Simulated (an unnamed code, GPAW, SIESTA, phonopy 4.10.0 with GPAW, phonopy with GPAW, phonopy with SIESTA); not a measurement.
**BN (F-43m): frozen phonons in the unit cell**

Is this structure of BN (F-43m) stable at the zone centre, and do the programs agree?

Program: GPAW 26.7.0. Level of theory: DFT LDA, scalar-relativistic, plane waves, GPAW PAW setups (first level). Results are calculated unless marked as measured.

### Step 1. Set-up

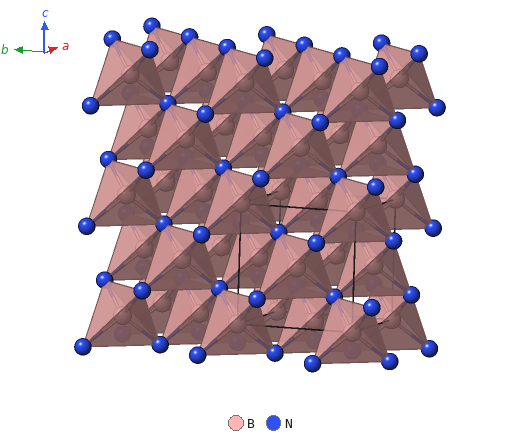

The cell as given, from a free direction (boron pink, nitrogen blue). 1×2×2 cells are drawn. This picture shows the conventional cell, with its axes. Some periodic images of atoms are drawn too.

### Step 2. A probe with smearing

A cheap run with smearing and empty bands tells whether the crystal has a gap, which sets the smearing width and the k meshes later on.

This step: DFT LDA, scalar-relativistic, plane waves, PAW (unnamed code).

Input file input.yaml:

```yaml
crystal:
  lattice:
    - [0.0, 1.813001, 1.813001]
    - [1.813001, 0.0, 1.813001]
    - [1.813001, 1.813001, 0.0]
  atoms:
    - { symbol: B, position: [0.0, 0.0, 0.0] }
    - { symbol: "N", position: [0.75, 0.75, 0.75] }
kpoints:
  mp_grid: { grid: [8, 8, 8] }
hamiltonian:
  xc: lda
scf:
  occupations: { method: gaussian, width: 0.1 }
output:
  forces: true
  stress: true
  eigenvalues: true
```

Command:

```console
$ dft run input.yaml --threads 4 --pin off --max-ram 9216MiB --backend cpu --events-out ev --progress --plain --runs-dir out
```

Numbers of over 12 decimals in the logs are rounded to 6 here.

The program printed:

```text
Engine: dft, x86_64-unknown-linux-gnu
Pseudopotentials: kind: paw
Pseudopotential: B, paw, valence charge 3, recommended cutoff 420 eV (normal), B.paw
Pseudopotential: N, paw, valence charge 5, recommended cutoff 420 eV (normal), N.paw
Functional definition: SPW92
  exchange = slater_x
  correlation = pw_c
Crystal: 2 atoms, lattice volume = 11.919 Å³
Basis set: ecut = 420 eV, 259 PW (Γ)
Bands: 8, of which v1, the nominal top of the filled ones, is band 4 counted from 1 (3 counted from 0)
Symmetry: 24 space group operations
Space group: F-43m (ITA 216), of the structure as read, at distance tolerance 2.3e-5 Å
k-points: 29 of 512 (time reversal used)
Non-local potential: B, projectors of the file, l = 0: 2, l = 1: 2, l = 2: 1
Non-local potential: N, projectors of the file, l = 0: 2, l = 1: 2, l = 2: 1
PAW form: soft (Blöchl's): semilocal exchange-correlation on the pseudo side does not see the compensation charge
[...]
E_ewald      = -357.297240
  E_core_change = 0.125878  (= ΣΔE_core)
  E_smearing   = -0.000000  (= −TS)
  E_closure    = -0.000000  (closes the sum)
  Σ components = -526.448407   (vs F -526.448407, Δ=0.00e0)
--- Forces (eV/Å), atoms counted from 1 ---
  atom   1  B     -0.00000000     0.00000000    -0.00000000
  atom   2  N      0.00000000     0.00000000     0.00000000
  max |Σ_I F_I| component: 5.55e-16 eV/Å
--- Stress (GPa, compression-positive) ---
      -14.216789      -0.000000      -0.000000
       -0.000000     -14.216789       0.000000
       -0.000000       0.000000     -14.216789
  P = ⅓ Tr σ = -14.2168 GPa (-142.168 kbar)
--- Band table (eV; the first three rows and the last of 29) ---
  k-point 0: bands = ["-9.1942", "10.7772", "10.7772", "10.7772", "19.4308", "19.4308", "19.4308", "21.0417"]
  k-point 1: bands = ["-8.8164", "8.9292", "10.3992", "10.3992", "19.8139", "19.9943", "19.9943", "22.1820"]
  k-point 2: bands = ["-7.7184", "5.3618", "9.6551", "9.6551", "20.3114", "20.9327", "20.9327", "24.1234"]
  k-point 28: bands = ["-3.2657", "3.3117", "3.8226", "4.2823", "20.1799", "23.8848", "24.9800", "25.2942"]
[key lines of the parts left out:]
SCF converged after 6 iterations
Free energy (F): -526.448407 eV
Fermi energy:    12.951917 eV
```

Elapsed: 0.15 s, on 4 threads of Intel Xeon 6975P-C (Granite Rapids), shared host; peak memory 0.31 GiB.

Worked out from the results:

| Quantity | Value |
| --- | --- |
| pressure | -14.22 GPa |
| gap on the k-mesh | 4.349 eV |
| volume per atom | 5.959 Å³ |

A gap of 4.3 eV opens on this mesh, so the crystal is taken as an insulator; the start stands at -14 GPa.

### Step 3. The level's own cell, GPAW LDA

A level has its own equilibrium cell, which is sought here; levels that aren't relaxed below take the first one's cell. Plane waves don't move with the atoms and converge with the cutoff; the PAW setups add fixed atomic parts.

This step: DFT LDA, scalar-relativistic, plane waves, GPAW PAW setups (GPAW 26.7.0).

Input file relax.py:

```python
import os
import numpy as np
from ase.io import read, write
from gpaw import GPAW, PW, FermiDirac
from ase.constraints import FixSymmetry
from ase.optimize import BFGS
from ase.filters import FrechetCellFilter

def calculator(label):
    return GPAW(mode=PW(850), xc='LDA', kpts={'size': (10, 10, 10), 'gamma': True}, occupations=FermiDirac(0.01),
                convergence={'forces': 1e-4, 'density': 1e-7}, maxiter=200, txt=label + '.txt')

atoms = read('POSCAR')
atoms.set_constraint(FixSymmetry(atoms, symprec=1e-3))
atoms.calc = calculator('relax')
opt = BFGS(FrechetCellFilter(atoms), trajectory='relax.traj')
if not opt.run(fmax=0.002, steps=80):
    raise RuntimeError('relaxation not converged')
print('cell', atoms.cell.cellpar().round(4), 'volume per atom', round(atoms.get_volume() / len(atoms), 4))
```

Input file POSCAR:

```
B  N 
 1.0000000000000000
     0.0000000000000000    1.8130010000000001    1.8130010000000001
     1.8130010000000001    0.0000000000000000    1.8130010000000001
     1.8130010000000001    1.8130010000000001    0.0000000000000000
 B   N  
   1   1
Direct
  0.0000000000000000  0.0000000000000000 -0.0000000000000000
  0.7499999999999999  0.7499999999999999  0.7500000000000001
```

Command:

```console
$ mpirun -n 4 gpaw python relax.py
```

The program printed:

```text
[clock times left out]
Step          Energy          fmax
BFGS:    0      -19.482450        0.551865
BFGS:    1      -19.492920        0.389631
BFGS:    2      -19.501961        0.013087
BFGS:    3      -19.502082        0.000139
cell [ 2.5306  2.5306  2.5306 60.     60.     60.    ] volume per atom 5.7296
cell [ 2.5306  2.5306  2.5306 60.     60.     60.    ] volume per atom 5.7296
cell [ 2.5306  2.5306  2.5306 60.     60.     60.    ] volume per atom 5.7296
cell [ 2.5306  2.5306  2.5306 60.     60.     60.    ] volume per atom 5.7296
```

Step by step:

```csv
step,energy less that of the first step (eV),volume (Å³)
1,0.0000,11.92
2,-0.0105,11.78
3,-0.0195,11.45
4,-0.0196,11.46
```

```csv
"conventional cell, symmetrised",before,after,change
a (Å),3.626,3.579,-1.3 %
b (Å),3.626,3.579,-1.3 %
c (Å),3.626,3.579,-1.3 %
volume (Å³/atom),5.96,5.73,-3.9 %
```

Final coordinates:

```cif
data_structure
_symmetry_space_group_name_H-M 'P 1'
_symmetry_Int_Tables_number 1
_cell_length_a 2.5306
_cell_length_b 2.5306
_cell_length_c 2.5306
_cell_angle_alpha 60.000
_cell_angle_beta 60.000
_cell_angle_gamma 60.000
_cell_volume 11.46
loop_
_atom_site_label
_atom_site_type_symbol
_atom_site_fract_x
_atom_site_fract_y
_atom_site_fract_z
_atom_site_occupancy
B1 B 0.00000 0.00000 0.00000 1
N2 N 0.75000 0.75000 0.75000 1
```

Numbers from this step:

```yaml
volume_per_atom: 5.730 Å³
```

The cutoff is raised for this step, since the stress converges more slowly than the forces and a low one would shrink the cell.

### Step 4. Forces on displaced atoms, GPAW LDA (own cell)

At the zone centre all cells move alike, so single atoms of the unit cell are moved, by 0.02 Å along the few directions that symmetry leaves unlike.

Input file forces.py:

```python
import os
import numpy as np
from ase.io import read, write
from gpaw import GPAW, PW, FermiDirac
from glob import glob
from ase.parallel import parprint, world

def calculator(label):
    return GPAW(mode=PW(600), xc='LDA', kpts={'size': (10, 10, 10), 'gamma': True}, occupations=FermiDirac(0.01),
                convergence={'forces': 1e-4, 'density': 1e-7}, maxiter=200, txt=label + '.txt')

forces = []
for name in sorted(glob('POSCAR-*')):
    atoms = read(name, format='vasp')
    atoms.calc = calculator(name.replace('POSCAR', 'disp'))
    forces.append(atoms.get_forces())
    parprint(name, 'energy', round(atoms.get_potential_energy(), 6), 'eV  largest force', round(float(abs(forces[-1]).max()), 5), 'eV/A', flush=True)
if world.rank == 0:
    np.save('forces.npy', np.array(forces))
```

Input file POSCAR:

```
B  N 
 1.0000000000000000
     0.0000000000000000    1.7894031999999982    1.7894031999999997
     1.7894031999999995    0.0000000000000000    1.7894031999999997
     1.7894032000000000    1.7894031999999986    0.0000000000000000
 B   N  
   1   1
Direct
  0.0000000000000000  0.0000000000000000  0.0000000000000000
  0.7500000000000001  0.7499999999999999  0.7500000000000001
```

Input file displace.py:

```python
import phonopy
from phonopy.interface.calculator import read_crystal_structure, write_supercells_with_displacements

cell, info = read_crystal_structure('POSCAR', interface_mode='vasp')
ph = phonopy.Phonopy(cell, supercell_matrix=[1, 1, 1], primitive_matrix='P')
ph.generate_displacements(distance=0.02)
write_supercells_with_displacements('vasp', ph.supercell, ph.supercells_with_displacements)
ph.save('phonopy_disp.yaml')
print(len(ph.supercells_with_displacements), 'displaced supercells of', len(ph.supercell), 'atoms')
```

Command:

```console
$ python displace.py
$ mpirun -n 4 gpaw python forces.py
```

The program printed:

```text
POSCAR-001 energy -19.294681 eV  largest force 0.36427 eV/A
POSCAR-002 energy -19.294681 eV  largest force 0.36429 eV/A
```

Numbers from this step:

```yaml
net_force_left_over_by_displaced_cell: 2.00e-5, 3.00e-5 eV/Å
```

The largest force component is 0.36 eV/Å. The forces are taken at 600 eV, well under the cutoff of the relaxation, so they carry a larger basis error.

### Step 5. Force constants by phonopy, GPAW LDA (own cell)

Forces over shifts give the constants, symmetry fills in the rest, and the drift of the forces is removed so that the acoustic modes vanish at Γ.

Input file phonons.py:

```python
import numpy as np
import phonopy

ph = phonopy.load('phonopy_disp.yaml', produce_fc=False, is_nac=False)
f = np.load('forces.npy')
ph.forces = f - f.mean(axis=1, keepdims=True)
ph.produce_force_constants()
ph.symmetrize_force_constants()
ph.run_qpoints([[0, 0, 0]])
print('THz', np.round(ph.qpoints.frequencies[0], 3))
ph.set_irreps([0, 0, 0], degeneracy_tolerance=0.05)
ph.show_irreps()
```

Command:

```console
$ python phonons.py
```

The program printed:

```text
THz [-0.    -0.    -0.    32.121 32.121 32.121]

-------------------------------
  Irreducible representations
-------------------------------
q-point: [0. 0. 0.]
Point group: -43m
Point group at q-point: -43m

Original rotation matrices:

     1         2         3         4         5         6
 --------  --------  --------  --------  --------  --------
  1  0  0   0  1  0   0  0  1  -1 -1 -1  -1 -1 -1   1  0  0
  0  1  0   0  0  1  -1 -1 -1   1  0  0   0  0  1  -1 -1 -1
  0  0  1  -1 -1 -1   1  0  0   0  1  0   0  1  0   0  0  1

     7         8         9        10        11        12
 --------  --------  --------  --------  --------  --------
  0  1  0   0  0  1  -1 -1 -1   1  0  0   0  1  0   0  0  1
  1  0  0   0  1  0   1  0  0   0  1  0   0  0  1  -1 -1 -1
 -1 -1 -1   1  0  0   0  0  1  -1 -1 -1   1  0  0   0  1  0

    13        14        15        16        17        18
 --------  --------  --------  --------  --------  --------
  1  0  0   0  1  0   0  0  1  -1 -1 -1   0  1  0   0  0  1
 -1 -1 -1   1  0  0   0  1  0   0  0  1  -1 -1 -1   1  0  0
  0  1  0   0  0  1  -1 -1 -1   1  0  0   0  0  1  -1 -1 -1

    19        20        21        22        23        24
 --------  --------  --------  --------  --------  --------
 -1 -1 -1   1  0  0   0  0  1  -1 -1 -1   1  0  0   0  1  0
  0  1  0   0  0  1   1  0  0   0  1  0   0  0  1  -1 -1 -1
  1  0  0   0  1  0   0  1  0   0  0  1  -1 -1 -1   1  0  0

Transformation matrix:

 0.000  0.500  0.500
-0.500 -0.500  0.000
 0.500  0.000  0.500

Rotation matrices after transformation matrix:

     E        S4        C2        S4        C2        sgd
 --------  --------  --------  --------  --------  --------
  1  0  0   0  1  0  -1  0  0   0 -1  0   1  0  0   0  1  0
  0  1  0  -1  0  0   0 -1  0   1  0  0   0 -1  0   1  0  0
  0  0  1   0  0 -1   0  0  1   0  0 -1   0  0 -1   0  0  1

    C2        sgd       C3        sgd       C3        S4
 --------  --------  --------  --------  --------  --------
 -1  0  0   0 -1  0   0  0  1   0  0 -1   0  0  1   0  0 -1
  0  1  0  -1  0  0   1  0  0   0  1  0  -1  0  0   0 -1  0
  0  0 -1   0  0  1   0  1  0  -1  0  0   0 -1  0   1  0  0

    C3        sgd       C3        S4        C3        S4
 --------  --------  --------  --------  --------  --------
  0  0 -1   0  0  1   0  0 -1   0  0  1   0  1  0  -1  0  0
  1  0  0   0  1  0  -1  0  0   0 -1  0   0  0  1   0  0 -1
  0 -1  0   1  0  0   0  1  0  -1  0  0   1  0  0   0  1  0

    C3        sgd       C3        sgd       C3        S4
 --------  --------  --------  --------  --------  --------
  0 -1  0   1  0  0   0 -1  0   1  0  0   0  1  0  -1  0  0
  0  0  1   0  0 -1   0  0 -1   0  0  1   0  0 -1   0  0  1
 -1  0  0   0 -1  0   1  0  0   0  1  0  -1  0  0   0 -1  0

Character table:

  1 (  -0.000): T2
    ( 3,   0.0) ( 1, 180.0) ( 1, 180.0) ( 1, 180.0) ( 1, 180.0) ( 1,   0.0)
    ( 1, 180.0) ( 1,   0.0) ( 0,   0.0) ( 1,   0.0) ( 0,   0.0) ( 1, 180.0)
    ( 0,   0.0) ( 1,   0.0) ( 0,   0.0) ( 1, 180.0) ( 0,   0.0) ( 1, 180.0)
    ( 0,   0.0) ( 1,   0.0) ( 0,   0.0) ( 1,   0.0) ( 0,   0.0) ( 1, 180.0)

  4 (  32.121): T2
    ( 3,   0.0) ( 1, 180.0) ( 1, 180.0) ( 1, 180.0) ( 1, 180.0) ( 1,   0.0)
    ( 1, 180.0) ( 1,   0.0) ( 0,   0.0) ( 1,   0.0) ( 0,   0.0) ( 1, 180.0)
    ( 0,   0.0) ( 1,   0.0) ( 0,   0.0) ( 1, 180.0) ( 0,   0.0) ( 1, 180.0)
    ( 0,   0.0) ( 1,   0.0) ( 0,   0.0) ( 1,   0.0) ( 0,   0.0) ( 1, 180.0)
```

Worked out from the results:

```yaml
highest_optical_zone_centre_mode_no_lo_to_term: 1071 cm⁻¹
lowest_optical_zone_centre_mode: 1071 cm⁻¹
```

No LO-TO term; unit eigenvectors of the mass-weighted matrix. Modes at Γ, with each element's share of the kinetic energy:

```csv
mode,frequency (cm⁻¹),symmetry,B %,N %
1,0.0,T2,44,56
2,0.0,T2,44,56
3,0.0,T2,44,56
4,1071.4,T2,56,44
5,1071.4,T2,56,44
6,1071.4,T2,56,44
```

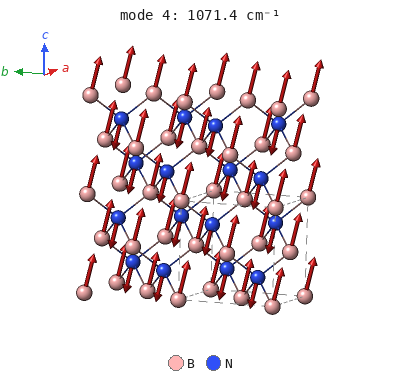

Displacement patterns of mode 4 at Γ; arrows are exaggerated. Bonds to atoms that aren't drawn are left out. 1×2×2 conventional cells are drawn. Some periodic images of atoms are drawn too.

The lowest optical mode at Γ lies at 1071 cm⁻¹.

### Step 6. Relaxing the cell, SIESTA LDA DZP

A level has its own equilibrium cell, which is sought here; levels that aren't relaxed below take the first one's cell. Strictly confined atomic orbitals (DZP) keep the basis small; forces then carry an error of the basis and a ripple from the real-space grid.

This step: DFT LDA, numerical atomic orbitals (DZP), PseudoDojo norm-conserving pseudopotentials converted to PSML (SIESTA 5.4.2).

Input file relax.py:

```python
import os
import numpy as np
from ase.io import read, write
from ase.units import Rydberg
from ase.calculators.siesta import Siesta
from ase.calculators.siesta.parameters import Species
from ase.constraints import FixSymmetry
from ase.optimize import BFGS
from ase.filters import FrechetCellFilter

def calculator(label):
    return Siesta(label='siesta', directory=label, command='mpirun -n 4 siesta < PREFIX.fdf > PREFIX.out', xc='PW92', basis_set='DZP',
                  energy_shift=0.005 * Rydberg, mesh_cutoff=800 * Rydberg, spin='non-polarized', pseudo_path=os.path.abspath('pseudo'), symlink_pseudos=True,
                  species=[Species(symbol=e, basis_set='DZP', pseudopotential=e + '.psml') for e in ['B', 'N']],
                  fdf_arguments={'kgrid.MonkhorstPack': ['10 0 0 0.0', '0 10 0 0.0', '0 0 10 0.0'], 'SCF.DM.Tolerance': 1e-6, 'MaxSCFIterations': 200, 'SCF.MustConverge': True,
                                 'ElectronicTemperature': '0.01 eV', 'SCF.Mixer.Weight': 0.2, 'SCF.Mixer.History': 8, 'Diag.ParallelOverK': True,
                                 'Grid.CellSampling': ['0.5 0.5 0.0', '0.5 0.0 0.5', '0.0 0.5 0.5']})

atoms = read('POSCAR')
atoms.set_constraint(FixSymmetry(atoms, symprec=1e-3))
atoms.calc = calculator('relax')
opt = BFGS(FrechetCellFilter(atoms), trajectory='relax.traj')
if not opt.run(fmax=0.002, steps=80):
    raise RuntimeError('relaxation not converged')
print('cell', atoms.cell.cellpar().round(4), 'volume per atom', round(atoms.get_volume() / len(atoms), 4))
```

POSCAR is that of step 4.

Command:

```console
$ python relax.py
```

The program printed:

```text
[clock times left out]
Step          Energy          fmax
BFGS:    0     -365.098064        0.111448
BFGS:    1     -365.098508        0.075156
BFGS:    2     -365.098880        0.001890
cell [ 2.5368  2.5368  2.5368 60.     60.     60.    ] volume per atom 5.7718
```

Step by step:

```csv
step,energy less that of the first step (eV),largest force (eV/Å),volume (Å³)
1,0.0000,0.0002,11.46
2,-0.0004,0.0002,11.49
3,-0.0008,0.0002,11.54
```

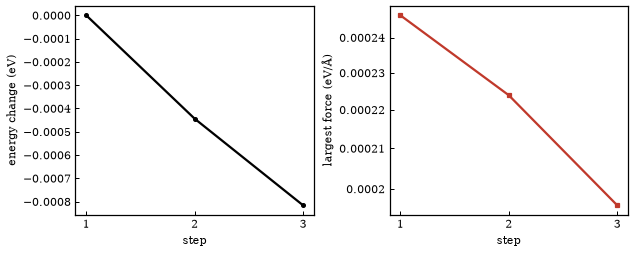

Energy and largest force along the relaxation.

```csv
"conventional cell, symmetrised",before,after,change
a (Å),3.579,3.588,+0.2 %
b (Å),3.579,3.588,+0.2 %
c (Å),3.579,3.588,+0.2 %
volume (Å³/atom),5.73,5.77,+0.7 %
```

The relaxed structure:

```xyz
2
Lattice="0.0000 1.7938 1.7938 1.7938 0.0000 1.7938 1.7938 1.7938 0.0000" Properties=species:S:1:pos:R:3 pbc="T T T"
B     0.0000    0.0000    0.0000
N     2.6907    2.6907    2.6907
```

Numbers from this step:

```
volume per atom : 5.772 Å³
```

Its volume is 0.7 % above that of the first level.

[end of part 1 of 2]

[Host names and launcher messages were left out of these logs when they were recorded.]

[Logs are printed without paths, hosts, clocks, repeated set-up lines and the standing remarks that a program may print on its own settings, such as how far it seeks lower states.]

[Hosts, paths, dates, database ids (printed as entryN), source tags and the programs' standing remarks are cut or masked in the printed files.]
